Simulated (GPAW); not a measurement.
**AlP (F-43m): refractive index against wavelength**

The refractive index of AlP (F-43m) below the direct gap (3.34 eV on the mesh) is read from one computed spectrum, n = √(Re ε).

Cell: a, b, c = 3.854, 3.854, 3.854 Å (primitive vectors), 2 atoms.

Method: GPAW 26.7.0, PBE, RPA, k-mesh 13×13×13, local fields up to 70 eV, Lorentzian half width 0.12 eV.

Launch of the response step: `OMP_NUM_THREADS=1 python df.py`. The run took 75 s, its band step included, on 1 thread of Arm Neoverse V1, with other jobs on the host.

```
wavelength (nm)  photon energy E (eV)       n
           1550                 0.800  2.7627
           1310                 0.946  2.7754
           1064                 1.165       ?
            850                 1.459  2.8409
            700                 1.771  2.9000
            633                 1.959  2.9443
            532                 2.331  3.0583
```

In the single-oscillator model n² − 1 = E₀E_d/(E₀² − E²), so 1/(n² − 1) = E₀/E_d − E²/(E₀E_d) is linear in E².

Working, on the rows shown:

| x = E² (eV²) | y = 1/(n² − 1) |
| --- | --- |
| 0.639837 | 0.150772 |
| 0.895757 | 0.14919 |
| 2.12762 | 0.141428 |
| 3.13716 | 0.134953 |
| 3.83641 | 0.130397 |
| 5.43137 | 0.119715 |

Means: x̄ = 2.678, ȳ = 0.13774. Σ(x − x̄)(y − ȳ) = -0.1084, Σ(x − x̄)² = 16.77. Slope = -0.1084 / 16.77 = -0.006466; intercept = ȳ − slope · x̄ = 0.15506. Turned back into n, the line misses the rows shown by at most 0.0026.

**Question.** What does the fit predict for the withheld row, and how well does it do?

**Answer.** At x = 1.3578 the line gives y = 0.14628, that is 2.7993. The run gave 2.7992, so the interpolation is off by 0.00013, 0.0 % of the range in the table.

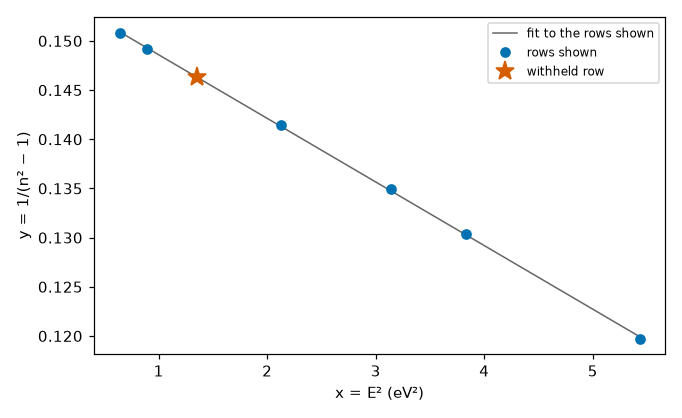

Refitted with all rows, the slope is -0.006467 and the intercept 0.15506. These give E₀ = √(intercept/−slope) = 4.90 eV and E_d = E₀/intercept = 31.6 eV; E₀ is 1.5 times the direct gap. The electronic limit at long wavelengths, without lattice vibrations, is n = √(1 + 1/intercept) = 2.729. The cell comes from an older database entry, whose edges can be off by a per cent or so. Excitons are left out; PBE gaps are as a rule too small. The values come from a sum over the points of one k-mesh and carry its error, which grows as the direct gap shrinks.

[Logs are printed without paths, hosts, clocks, repeated set-up lines and the standing remarks that a program may print on its own settings, such as how far it seeks lower states.]
